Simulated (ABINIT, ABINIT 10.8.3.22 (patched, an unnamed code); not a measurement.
# A GW run on CaF2 (Fluorite) in ABINIT, with inputs changed

A base run on CaF2 (Fluorite), then changed inputs.

Calculated with ABINIT 10.8.3.22 (patched build); LDA and many-body steps on it, plane waves.

## (1) Starting point

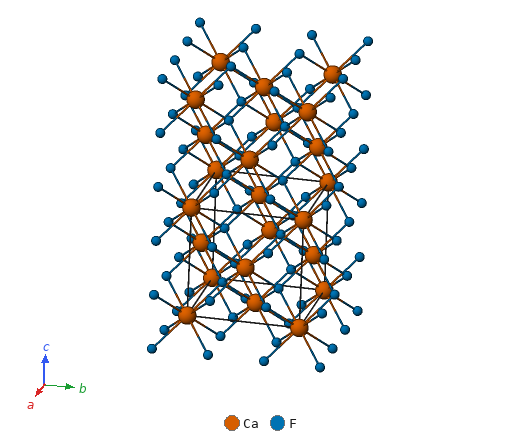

Start, viewed slightly off an axis; calcium orange, fluorine blue. 1×1×2 cells are drawn. This picture shows the conventional cell, with its axes. Some periodic images of atoms are drawn too.

As a file:

```cif
data_structure
_symmetry_space_group_name_H-M 'P 1'
_symmetry_Int_Tables_number 1
_cell_length_a 3.8622
_cell_length_b 3.8622
_cell_length_c 3.8622
_cell_angle_alpha 60.000
_cell_angle_beta 60.000
_cell_angle_gamma 60.000
_cell_volume 40.74
loop_
_atom_site_label
_atom_site_type_symbol
_atom_site_fract_x
_atom_site_fract_y
_atom_site_fract_z
_atom_site_occupancy
Ca1 Ca 0.00000 0.00000 0.00000 1
F2 F 0.25000 0.25000 0.25000 1
F3 F 0.75000 0.75000 0.75000 1
```

The cell and positions come from the Crystallography Open Database and are kept as given unless a step says otherwise.

## (2) Screening, 4×4×4 mesh, 38 bands, screening to 114.3 eV

This step: ABINIT 10.8.3.22 (patched build); RPA screening on LDA, plane waves, norm-conserving pseudopotentials.

The RPA dielectric matrix is built and inverted for each q.

The input, run.abi:

```
acell 3*1.0 Angstrom
rprim 
  0.000000000000 2.731000000000 2.731000000000
  2.731000000000 0.000000000000 2.731000000000
  2.731000000000 2.731000000000 -0.000000000000
ntypat 2
znucl 20 9
natom 3
typat 1 2 2
xred 
  0.000000000000 0.000000000000 0.000000000000
  0.250000000000 0.250000000000 0.250000000000
  0.750000000000 0.750000000000 0.750000000000
pp_dirpath "pseudos"
pseudos "Ca.upf, F.upf"
ecut 36
ngkpt 4 4 4
nshiftk 1
shiftk 0 0 0
kptopt 1
chksymbreak 0
istwfk *1
occopt 1
irdwfk 1
optdriver 3
nband 38
ecuteps 4.2
inclvkb 2
awtr 1
symchi 1
indata_prefix "in"
outdata_prefix "out"
tmpdata_prefix "tmp"
```

Launch:

```sh
> abinit run.abi > log
```

The log of the run:

```text
.Version 10.8.3.22 of ABINIT. v10.8.2 released Aug 2026.

 Symmetries : space group Fm -3 m (#225); Bravais cF (face-center cubic)
[... echo of the input left out ...]
== DATASET  1 ==================================================================
-   mpi_nproc: 1, omp_nthreads: -1 (-1 if OMP is not activated)

--- !DatasetInfo
iteration_state: {dtset: 1, }
dimensions: {natom: 3, nkpt: 8, mband: 38, nsppol: 1, nspinor: 1, nspden: 1, mpw: 2874, }
cutoff_energies: {ecut:  36.0, pawecutdg:  -1.0, }
electrons: {nelect:   2.40000000E+01, charge:   0.00000000E+00, occopt:   1.00000000E+00, tsmear:   1.00000000E-02, }

 SCREENING: Calculation of the susceptibility and dielectric matrices

 Based on a program developped by R.W. Godby, V. Olevano, G. Onida, and L. Reining.
 Incorporated in ABINIT by V. Olevano, G.-M. Rignanese, and M. Torrent.
.Using double precision arithmetic ; gwpc =  8

[... cell and pseudopotentials left out ...]
--------------------------------------------------------------------------------

 ==== K-mesh for the wavefunctions ====
 Number of points in the irreducible wedge :     8
[... list of points left out ...]
 Together with 48 symmetry operations and time-reversal symmetry
 yields    64 points in the full Brillouin Zone.

 ==== Q-mesh for the screening function ====
 Number of points in the irreducible wedge :     8
[... list of points left out ...]
 Together with 48 symmetry operations and time-reversal symmetry
 yields    64 points in the full Brillouin Zone.

 setmesh: FFT mesh size selected  =    25x   25x   25
          total number of points  =        15625

 vcoul_init : cutoff-mode = AUXILIARY_FUNCTION
 q-points for optical limit:   1
     1)      0.000010    0.000020    0.000030

- screening: taking advantage of time-reversal symmetry
- Maximum band index for partially occupied states nbvw = 12
- Remaining bands to be divided among processors   nbcw = 26
- Number of bands treated by each node ~26

 Number of electrons calculated from density =   24.0000; Expected =   24.0000
 average of density, n =  0.087301
 r_s =    1.3984
 omega_plasma =   28.5013 [eV]

 calculating chi0 at frequencies [eV] :
  1    0.000000E+00    0.000000E+00
  2    0.000000E+00    2.850135E+01

--------------------------------------------------------------------------------
  q-point number  1        q = ( 0.000000, 0.000000, 0.000000) [r.l.u.]
--------------------------------------------------------------------------------
[... chi0 elements left out ...]
 For q-point:  0.000010 0.000020 0.000030
  dielectric constant =   2.2212
  dielectric constant without local fields =   2.3798

  Average fulfillment of the sum rule on Im[epsilon] for q-point    1 :     30.26  [%]
[... wings left out ...]
  q-point number  2        q = ( 0.250000, 0.000000, 0.000000) [r.l.u.]
--------------------------------------------------------------------------------
[... chi0 elements left out ...]
  Average fulfillment of the sum rule on Im[epsilon] for q-point    2 :     47.45  [%]

 [... 6 further q-points ...]
```

Elapsed: 14 s, on 1 MPI rank of Arm Neoverse V2, shared host; peak memory 0.18 GiB.

Numbers from this step:

```
ε∞ with local fields, on this mesh, along the program's q direction : 2.221
the same without local fields                                       : 2.380
plasma frequency                                                    : 28.50 eV
plane waves in the screening matrix                                 : 113
```

Local fields lower ε∞ by 7 %. On a Γ-centred mesh this coarse the value itself is usually too large, while a short band sum pulls it down.

## (3) Base

The self-energy is evaluated for the states that the input lists, and the levels follow from it, in one-shot runs by the linearised quasiparticle equation.

This step: G0W0 on LDA, plane waves, norm-conserving pseudopotentials.

Edit run.abi of step 2 so:

```diff
@@ -24,8 +24,17 @@
 irdwfk 1
-optdriver 3
+optdriver 4
 nband 38
+gwcalctyp 0
+ecutsigx 36
+symsigma 1
+nkptgw 2
+kptgw 
+  0.5000000000 0.5000000000 0.0000000000
+  0.0000000000 0.0000000000 0.0000000000
+bdgw 
+  10 14
+  10 15
 ecuteps 4.2
-inclvkb 2
-awtr 1
-symchi 1
+irdscr 1
+ppmodel 1
 indata_prefix "in"
```

Launch:

```sh
> abinit run.abi > log
```

The log of the run:

```text
.Version 10.8.3.22 of ABINIT. v10.8.2 released Aug 2026.

 Symmetries : space group Fm -3 m (#225); Bravais cF (face-center cubic)
[... echo of the input left out ...]
== DATASET  1 ==================================================================
-   mpi_nproc: 1, omp_nthreads: -1 (-1 if OMP is not activated)

--- !DatasetInfo
iteration_state: {dtset: 1, }
dimensions: {natom: 3, nkpt: 8, mband: 38, nsppol: 1, nspinor: 1, nspden: 1, mpw: 2874, }
cutoff_energies: {ecut:  36.0, pawecutdg:  -1.0, }
electrons: {nelect:   2.40000000E+01, charge:   0.00000000E+00, occopt:   1.00000000E+00, tsmear:   1.00000000E-02, }

 SIGMA: Calculation of the GW corrections

 Based on a program developped by R.W. Godby, V. Olevano, G. Onida, and L. Reining.
 Incorporated in ABINIT by V. Olevano, G.-M. Rignanese, and M. Torrent.
.Using double precision arithmetic ; gwpc =  8

[... cell and pseudopotentials left out ...]
--------------------------------------------------------------------------------

 ==== K-mesh for the wavefunctions ====
 Number of points in the irreducible wedge :     8
[... list of points left out ...]
 Together with 48 symmetry operations and time-reversal symmetry
 yields    64 points in the full Brillouin Zone.

 ==== Q-mesh for screening function ====
 Number of points in the irreducible wedge :     8
[... list of points left out ...]
 Together with 48 symmetry operations and time-reversal symmetry
 yields    64 points in the full Brillouin Zone.

 vcoul_init : cutoff-mode = AUXILIARY_FUNCTION
 q-points for optical limit:   1
     1)      0.000010    0.000020    0.000030
 setmesh: FFT mesh size selected  =    40x   40x   40
          total number of points  =        64000

 Number of electrons calculated from density =   24.0000; Expected =   24.0000
 average of density, n =  0.087301
 r_s =    1.3984
 omega_plasma =   28.5013 [eV]

 === KS Band Gaps ===
  >>>> For spin  1
   Minimum direct gap =   7.2058 [eV], located at k-point      :   0.0000  0.0000  0.0000
   Fundamental gap    =   6.9483 [eV], Top of valence bands at :   0.5000  0.5000  0.0000
                                       Bottom of conduction at :   0.0000  0.0000  0.0000
 SIGMA fundamental parameters:
 PLASMON POLE MODEL  1
 number of plane-waves for SigmaX                 2741
 number of plane-waves for SigmaC and W            113
 number of plane-waves for wavefunctions          2741
 number of bands                                    38
 number of independent spin polarizations            1
 number of spinorial components                      1
 number of k-points in IBZ                           8
 number of q-points in IBZ                           8
 number of symmetry operations                      48
 number of k-points in BZ                           64
 number of q-points in BZ                           64
 number of frequencies for dSigma/dE                 9
 frequency step for dSigma/dE [eV]                0.25
 number of omega for Sigma on real axis              0
 max omega for Sigma on real axis  [eV]           0.00
 zcut for avoiding poles [eV]                     0.10

 EPSILON^-1 parameters (SCR file):
 dimension of the eps^-1 matrix on file            113
 dimension of the eps^-1 matrix used               113
 number of plane-waves for wavefunctions          2741
 number of bands                                    38
 number of q-points in IBZ                           8
 number of frequencies                               2
 number of real frequencies                          1
 number of imag frequencies                          1

 matrix elements of self-energy operator (all in [eV])

 Perturbative Calculation

--- !SelfEnergy_ee
iteration_state: {dtset: 1, }
kpoint     : [   0.500,    0.500,    0.000, ]
spin       : 1
KS_gap     :    7.900
QP_gap     :   12.824
Delta_QP_KS:    4.924
data: !SigmaeeData |
     Band     E0 <VxcDFT>   SigX SigC(E0)      Z dSigC/dE  Sig(E)    E-E0       E
       10   0.379 -22.250 -29.925   5.316   0.812  -0.231 -24.165  -1.915  -1.537
       11   0.379 -22.250 -29.925   5.316   0.812  -0.231 -24.165  -1.915  -1.537
       12   0.748 -22.832 -30.578   5.402   0.812  -0.231 -24.735  -1.903  -1.155
       13   8.648 -13.450  -7.309  -2.691   0.876  -0.142 -10.428   3.021  11.669
       14  10.204 -15.967  -8.353  -3.112   0.873  -0.145 -12.037   3.930  14.134

--- !SelfEnergy_ee
iteration_state: {dtset: 1, }
kpoint     : [   0.000,    0.000,    0.000, ]
spin       : 1
KS_gap     :    7.206
QP_gap     :   11.042
Delta_QP_KS:    3.836
data: !SigmaeeData |
     Band     E0 <VxcDFT>   SigX SigC(E0)      Z dSigC/dE  Sig(E)    E-E0       E
       10   0.490 -22.410 -30.152   5.339   0.812  -0.231 -24.362  -1.952  -1.462
       11   0.490 -22.410 -30.152   5.339   0.812  -0.231 -24.362  -1.952  -1.462
       12   0.490 -22.410 -30.152   5.339   0.812  -0.231 -24.362  -1.952  -1.462
       13   7.696 -10.137  -5.238  -2.783   0.890  -0.123  -8.253   1.884   9.580
       14   9.815 -14.791  -7.132  -3.185   0.875  -0.143 -10.879   3.913  13.727
       15   9.815 -14.791  -7.132  -3.185   0.875  -0.143 -10.879   3.913  13.727

== END DATASET(S) ==============================================================
================================================================================

 -outvars: echo values of variables after computation  --------
           etotal      0.0000000000E+00
            nband          38
             nkpt           8
          spgroup         225
 [... the other variables as echoed above ...]

 Calculation completed.
```

Elapsed: 5.2 s, on 1 MPI rank; peak memory 0.21 GiB.

This step gave:

```
G0W0 gap on the points computed              : 10.73 eV
starting gap on the mesh                     : 6.948 eV
k of the valence top                         : 0.5, 0.5, 0
k of the conduction bottom                   : 0, 0, 0
Z at the valence top                         : 0.812
Z at the conduction bottom                   : 0.89
least direct G0W0 gap on the computed points : 11.04 eV
```

The gap on the mesh goes from 6.95 eV to 10.73 eV, a correction of +3.79 eV.

(Continued in part 2 of 2.)

[Paths, hosts, dates, memory and timing lines, banners, echoed tables and standing remarks are left out of the program output.]

[Logs are printed without paths, hosts, clocks, repeated set-up lines and the standing remarks that a program may print on its own settings, such as how far it seeks lower states.]

[Runs of the session that timed out or met a known fault of the program may be left out.]

[Hosts, paths, dates, database ids (printed as entryN), source tags and the programs' standing remarks are cut or masked in the printed files.]

[G0W0 gaps are taken among the corrected bands and points alone; a level outside them can change the order at an edge.]

[Where the unnamed code stands beside ABINIT at settings called matched, ABINIT's density can come from a denser mesh and the files from another edition; pairs whose starting gaps differed by over 0.03 eV were left out, so agreement reads better than it is.]
